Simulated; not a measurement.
# MgO (Fm-3m): V_O-Zn_Mg, q = +1, part 2 of 2

One charge state (+1) of a complex in MgO (Fm-3m), run in a cell of 54 host atoms with 1 site emptied and Zn put on another atom's site.

Plane-wave PAW DFT, r2SCAN; relaxation and single points of a defect supercell at fixed charge in a uniform background.

So far: Starting point; Geometry, r2SCAN.

### 2. Geometry, r2SCAN (continued)

Level of this step: plane-wave PAW DFT, r2SCAN; relaxation of all atoms of a defect supercell at fixed charge in a uniform background; PAW set soft_1.

The steps of the relaxation:

```tsv
step	energy less that of the first step (eV)	largest force component (eV/Å)
1	0.0000	1.4477
2	-0.7775	0.5637
3	-1.0585	0.0636
4	-1.0590	0.0212
5	-1.0591	0.0070
```

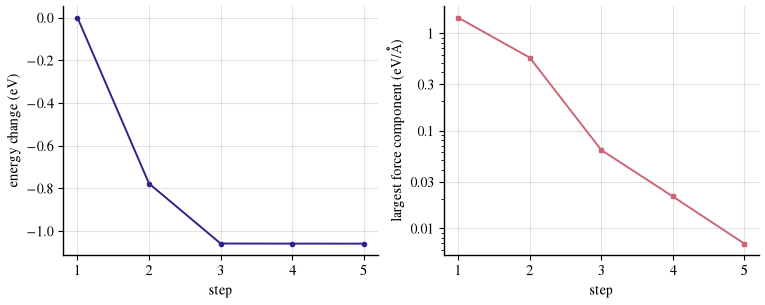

Energy and largest force along the relaxation.

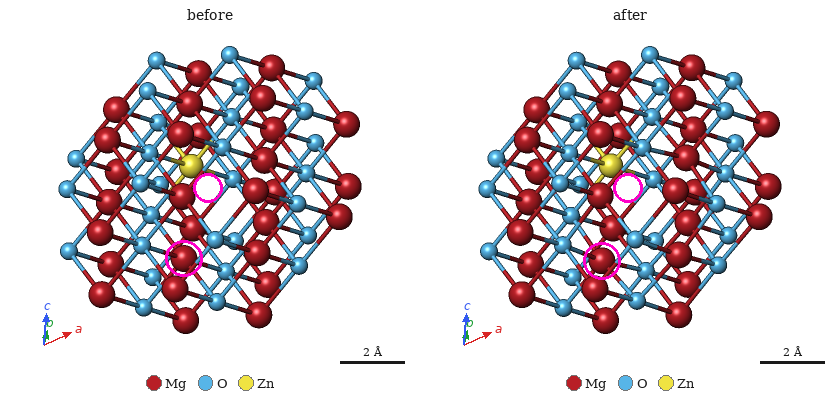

Before and after: the atoms that start within 5 Å of the centre. Mg32, which moves most, is ringed if it is among them. A ring with no atom in it marks the empty centre.

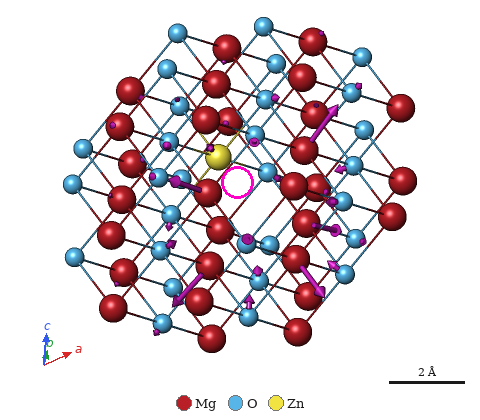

Displacements in the relaxation from the typed sites near the centre, exaggerated, the mean shift taken out; the longest in the cell stands for 0.10 Å. A ring marks the centre wherever it is empty.

The atoms that moved most (Å, from the sites as typed, ahead of the random displacement, the mean shift of all atoms taken out):

```tsv
atom	dx	dy	dz	length
Mg32	0.006	-0.102	0.000	0.102
Mg28	0.006	0.000	-0.102	0.102
Mg50	0.007	0.001	0.101	0.102
Mg44	-0.102	0.000	0.000	0.102
Mg46	0.007	0.101	0.001	0.102
O22	0.024	0.000	0.023	0.033
O26	0.024	0.023	0.000	0.033
O39	0.023	-0.022	0.000	0.032
```

The largest force component ends at 0.0070 eV/Å, within the tolerance of 0.02 eV/Å. The energy fell by 1.06 eV, counted from the randomly displaced start.

Neighbours of the ideal centre at the end:

```tsv
atom	distance (Å)
Zn34	1.082
O16	2.362
O33	2.363
O12	2.364
O29	2.365
Mg50	2.436
Mg32	2.436
Mg46	2.438
Mg28	2.438
```

### 3. Single point on the relaxed structure

Defect states can disperse in a cell of this size, so the energy is taken again at a 2×2×2 shifted mesh, on the relaxed structure. This run also reports how far each state near the gap is spread, and the spin density at the nuclei.

The sampling is now a 2×2×2 shifted mesh.

Contents of qp1_M1.point/input.yaml:

```yaml
crystal:
  checkpoint: "../qp1_M1.relax.run"
  host: checkpoint
total_charge: 1
basis:
  ecutwfc: 500
  xc_grid: 2
hamiltonian:
  xc: r2scan
  pseudopotentials: { kind: paw, paw: { folder: soft_1 } }
kpoints:
  mp_grid: { grid: [2, 2, 2], shift: [0.5, 0.5, 0.5] }
magnetization:
  spin_polarized: true
  initial_magnetization: 1
  spin_locking: { lock_magnetization: hard }
scf:
  occupations: { method: fermi_dirac, width: 0.01 }
  max_iter: 60
output:
  forces: true
  eigenvalues: true
  charged_corrections:
    epsilon: 3.24
    static_epsilon: 10.37
    defect_position: [0.416667, 0.583333, 0.583333]
  eigenstates: { localisation: true }
  populations: true
  efg: {}
checkpoint:
  read: "../qp1_M1.relax.run"
  write: "../qp1_M1.point.run"
  compress: false
  write_wavefunctions: false
  write_every: 100000
```

Launch:

```console
$ dft run input.yaml --threads 4 --pin off --max-ram 15073MiB --backend cpu --events-out ev --progress --plain --runs-dir out
```

Numbers of over 12 decimals in the logs are rounded to 6 here.

What it wrote:

```text
[...]
Warning: the atoms were moved onto the symmetric positions of the space group found under crystal.symmetry.tolerance 1.0e-5 (fractional; [...]
[...]
Warning: checkpoint.read: the run can stay near the saved state's solution: 40 site(s) moved relative to the saved geometry (max |Δs| = 4.619e-6 fractional); [...]
crystal.checkpoint: the structure is that of <dir>, a `relax` run, at its step 5: its result, under r2scan at a charge of 1 e; 53 atoms read, 0 with a starting moment; crystal.structure_sha256 for this input is
[...]
Crystal: 53 atoms, lattice volume = 502.776 Å³
Basis set: ecut = 500 eV, 12675 PW (Γ), exchange–correlation on 144×144×144 points (8 copies of the dense FFT grid, shifted against one another)
Bands: 267, of which v1, the nominal top of the filled ones, is band 214 counted from 1 (213 counted from 0)
Symmetry: 2 space group operations
[...]
k-points: 3 of 8 (time reversal used)
[...]
Starting moments: Σ|m| = 1 μB on 53 of 53 sites; this step starts from the density that it was given
[...]
SCF iter   9: F=-68289.023967 eV  HF=-68289.023967 eV  |F-HF|=7.13e-10  |Δ(HF+E_count)|=   3.07e-9  Δρ=1.38e-6 (↑1.38e-6 ↓1.36e-6)  dr2=2.57e-8  dr2_τ=4.72e-10  dr2_m=1.43e-10  M=1.000 μB ∫|m|=1.087 μB  ethr=1.64e-11  ⟨swp⟩=3.7  Hψ=4030  notcnv=0
SCF 1 converged in 9 iterations: F = -68289.023967 eV  dr2 = 2.57e-8
[...]
this state was not tested for a lower state beside it, because the mixer in use, unlike msr1, does not test its closes by its own steps (another_mixer; see scf.mixing.algorithm and scf.lower_state_search)
SCF converged after 9 iterations
Magnetization: 1.0000 μB (214.0000 up, 213.0000 down)
Absolute magnetization: 1.0842 μB (∫|ρ↑−ρ↓|, with the PAW one-centre terms)
[...]
Per-site moments (μB) at R_I (Å): [(-1.5120163051389252e-5, 0.861264), (0.00121047, 0.866233), (0.000674517, 0.863211), [... 50 left out ...]
Free energy (F): -68289.023967 eV
[...]
Internal energy: -68289.023967 eV  (E = F + TS)
E sigma→0 (E₀):  -68289.023967 eV
Fermi energy:    10.403641 (↑ 11.658030, ↓ 9.373063) eV
[...]
--- Forces (eV/Å), atoms counted from 1 ---
  atom   1  Mg     0.00384035     0.00136576     0.00136576
  atom   2  O      0.00169379    -0.00530070    -0.00530070
  [... 9 atoms left out ...]
  atom  12  O     -0.00468181     0.01277815    -0.01191586
  [... 3 atoms left out ...]
  atom  16  O     -0.00468181    -0.01191586     0.01277815
  [... 11 atoms left out ...]
  atom  28  Mg     0.01110925     0.00224885     0.04135734
  atom  29  O     -0.00390870     0.00474752    -0.01885981
  [... 1 atom left out ...]
  atom  31  O     -0.00120764    -0.00662170     0.00453289
  atom  32  Mg     0.01110925     0.04135734     0.00224885
  atom  33  O     -0.00390870    -0.01885981     0.00474752
  atom  34  Zn    -0.03613471     0.00893058     0.00893058
  [... 11 atoms left out ...]
  atom  46  Mg     0.00288627    -0.03744188    -0.00524602
  [... 3 atoms left out ...]
  atom  50  Mg     0.00288627    -0.00524602    -0.03744188
  [... 3 atoms left out ...]
  max |Σ_I F_I| component: 3.42e-2 eV/Å
--- PAW observables at the nuclei: V_zz in 10²¹ V/m², potentials from the cell's mean, atoms counted from 1 ---
  [... 22 lines on atoms farther from the defect left out ...]
  atom  12  O  V_zz =    +2.739204   η = 0.2668   by run symmetry: allowed
            electrostatic potential = -624.077450 V   contact ρ = 2154.086370 e/Å³   contact ρ_s (e/Å³): all electrons +0.250970, valence +0.300981
  [... 6 lines on atoms farther from the defect left out ...]
  atom  16  O  V_zz =    +2.739204   η = 0.2668   by run symmetry: allowed
[...]
atom  28  Mg V_zz =    +1.192389   η = 0.0173   by run symmetry: allowed
[...]
atom  29  O  V_zz =    +2.736885   η = 0.2634   by run symmetry: allowed
[...]
atom  31  O  V_zz =    +1.073730   η = 0.5780   by run symmetry: allowed
[...]
atom  32  Mg V_zz =    +1.192389   η = 0.0173   by run symmetry: allowed
[...]
atom  33  O  V_zz =    +2.736885   η = 0.2634   by run symmetry: allowed
[...]
atom  34  Zn V_zz =    +3.309043   η = 0.0057   by run symmetry: allowed
[...]
atom  46  Mg V_zz =    +1.192202   η = 0.0248   by run symmetry: allowed
[...]
atom  50  Mg V_zz =    +1.192202   η = 0.0248   by run symmetry: allowed
[...]
--- Charged-cell corrections in eV (Makov–Payne, q = +1.000 e, ε = 3.240 of the electrons, 10.370 with the ions) ---
[...]
E_corr1          = +0.807157  (monopole, q²α_M/2εL)
  F Makov-Payne    = n/a  (the rows are of the electrons' constant alone; dft place-levels tells what screens the charge)
[...]
--- Band table (eV; the first three rows and the last of 6) ---
[...]
[... further k-points left out ...]
--- Löwdin populations: 53 sites ---
  site symbol       q [e]    m [muB]
     0     Mg      8.4277     0.0001
     1      O      7.4192     0.0012
  [... 9 atoms left out ...]
    11      O      7.3920     0.0322
  [... 3 atoms left out ...]
    15      O      7.3920     0.0322
  [... 11 atoms left out ...]
    27     Mg      8.5058     0.0695
    28      O      7.3921     0.0319
  [... 1 atom left out ...]
    30      O      7.4157     0.0189
    31     Mg      8.5058     0.0695
    32      O      7.3921     0.0319
    33     Zn     10.6364     0.0808
  [... 11 atoms left out ...]
    45     Mg      8.5060     0.0697
  [... 3 atoms left out ...]
    49     Mg      8.5060     0.0697
  [... 3 atoms left out ...]
  spilling = 0.009184 (of n_electrons = 427.000000)
```

It took 97 s on 4 threads of Arm Neoverse V2, shared host; peak memory 3.8 GiB; 6.4 min of CPU time.

Under r2SCAN at a 2×2×2 shifted mesh the largest force component on this structure is 0.04 eV/Å.

States next to the filling edge at the first k-point, on the run's own zero (eigenstates.tsv). The participation number counts the atoms that a state is spread over, of 53; bands count from 0.

```tsv
spin	band	energy (eV)	occupation	participation	largest share on	share
down	207	7.160	1.00	23.0	O18	0.11
down	208	7.214	1.00	25.3	O4	0.06
down	209	7.267	1.00	27.5	O18	0.06
down	210	7.489	1.00	27.8	O4	0.06
down	211	7.547	1.00	25.7	O18	0.08
down	212	7.680	1.00	9.2	O29	0.15
down	213	11.050	0.00	13.0	Zn34	0.17
down	214	14.001	0.00	38.0	Zn34	0.08
down	215	14.617	0.00	15.5	Zn34	0.20
down	216	15.344	0.00	25.7	Mg46	0.08
down	217	15.549	0.00	18.7	Mg28	0.09
up	208	7.199	1.00	24.5	O4	0.07
up	209	7.248	1.00	27.9	O53	0.06
up	210	7.469	1.00	27.7	O4	0.06
up	211	7.529	1.00	26.0	O18	0.08
up	212	7.610	1.00	10.6	O29	0.14
up	213	9.498	1.00	13.2	Zn34	0.15
up	214	13.707	0.00	21.2	Zn34	0.16
up	215	14.289	0.00	22.1	Zn34	0.16
up	216	14.965	0.00	19.7	Mg46	0.10
up	217	15.075	0.00	14.3	Mg28	0.11
up	218	16.065	0.00	50.3	Zn34	0.03
```

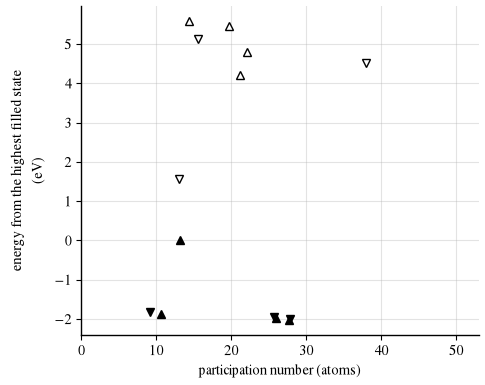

States next to the filling edge at the first k-point: energy against spread. Filled marks are occupied, open marks empty; triangles up and down are the spins.

Under r2SCAN at the first k-point of a 2×2×2 shifted mesh, the highest filled state is spin up, spread over 13 of 53 atoms, and the lowest empty one, 1.55 eV above it, is spin down, spread over 13 of 53 atoms.

Valence electrons by atom (Löwdin), nearest atoms first, with the excess over far atoms of the same element, which can also hold differences between inequivalent host sites (the log counts sites from 0):

```tsv
atom	distance from the centre (Å)	electrons	excess
Zn34	1.08	10.636	-
O16	2.36	7.392	-0.031
O33	2.36	7.392	-0.031
O12	2.36	7.392	-0.031
O29	2.36	7.392	-0.031
Mg50	2.44	8.506	0.072
Mg32	2.44	8.506	0.072
Mg46	2.44	8.506	0.072
```

The atoms' spheres hold 0.34 of the 1 μB, none over 0.04 μB.

Contact couplings A = (2/3) μ0 ge μB gN μN ρs / (2S h), for each element's most abundant magnetic isotope:

```tsv
atom	isotope	distance from the centre (Å)	contact spin density (e/Å³)	A (MHz)
Zn34	67Zn	1.08	2.06	85.7
O29	17O	2.36	0.254	-22.8
O33	17O	2.36	0.254	-22.8
O12	17O	2.36	0.251	-22.5
O16	17O	2.36	0.251	-22.5
O45	17O	3.13	0.148	-13.3
O10	17O	3.13	0.148	-13.3
O22	17O	3.75	0.147	-13.2
O26	17O	3.75	0.147	-13.2
O24	17O	3.13	0.146	-13.1
```

From the caveats of place-levels on the r2SCAN run of this state at a 2×2×2 shifted mesh, each cut to its opening words:

- charge +1 (1 μB): its alignment with the host at atomic sites is doubtful: the cell is too small to show whether the defect's potential has decayed: take a larger one
- charge +1 (1 μB): the far atoms show a dipole or second moment of the defect's charge, for which the correction takes or leaves out 0.352 eV: further moments aren't read, and [...]
- charge +1 (1 μB): flagged: stability check not made

### 4. Outcome

| Property | Result |
| --- | --- |
| charge | +1 |
| total moment | 1.00 μB, locked in the input |
| energy gained in the first finished relaxation of this state as set up | 1.06 eV, from the randomly displaced start |
| largest displacement from the ideal sites | 0.10 Å |
| atoms nearest to the centre | Zn 1.08, O 2.36, O 2.36, O 2.36, O 2.36, Mg 2.44, Mg 2.44, Mg 2.44, Mg 2.44 Å |
| correction by place-levels, image charge and alignment (r2SCAN) | 0.15 eV |
| highest filled state at the first k-point | spin up, spread over 13 of 53 atoms |
| lowest empty state at the first k-point | 1.55 eV above it, spin down, spread over 13 of 53 atoms |
| largest contact hyperfine coupling | 86 MHz (67Zn, Zn34) |

What this shows: At charge +1 the cell relaxes by 1.06 eV from its start (a figure that depends in part on that start) in its first finished relaxation; after the last one (r2SCAN) atoms stand up to 0.10 Å from the ideal sites; at the first k-point the highest filled state is spread over 13 of 53 atoms and the lowest empty one lies 1.55 eV above it. place-levels (r2SCAN) holds charge +1 at 1 μB, and puts (+2/+1) at 1.68 eV and (+1/0) at 2.63 eV above the valence top, with a gap of 5.68 eV. The energy fell by 1.059 eV from the randomly displaced start; against the sites as typed, Mg32 ends farthest off, by 0.10 Å, once the mean shift is taken out. Against a neutral run at the same places, place-levels reads the difference in charge as narrow (0.80 Å where it is widest against the cell, wide from 1.26 Å); the carrier so read can be that of either run. What this leaves open: the images are only 8.9 Å apart; r2SCAN makes the gap too small and tends to spread out bound carriers.

[Logs are printed without paths, hosts, clocks, repeated set-up lines and the standing remarks that a program may print on its own settings, such as how far it seeks lower states.]

[Hosts, paths, dates, database ids (printed as entryN), source tags and the programs' standing remarks are cut or masked in the printed files.]

[A defect's name tells the site on which it was built; relaxed atoms can leave that site.]

[For some hosts the program warned that the k-mesh of the response run may be too coarse for force constants and the static dielectric constant; such warnings are not shown here.]
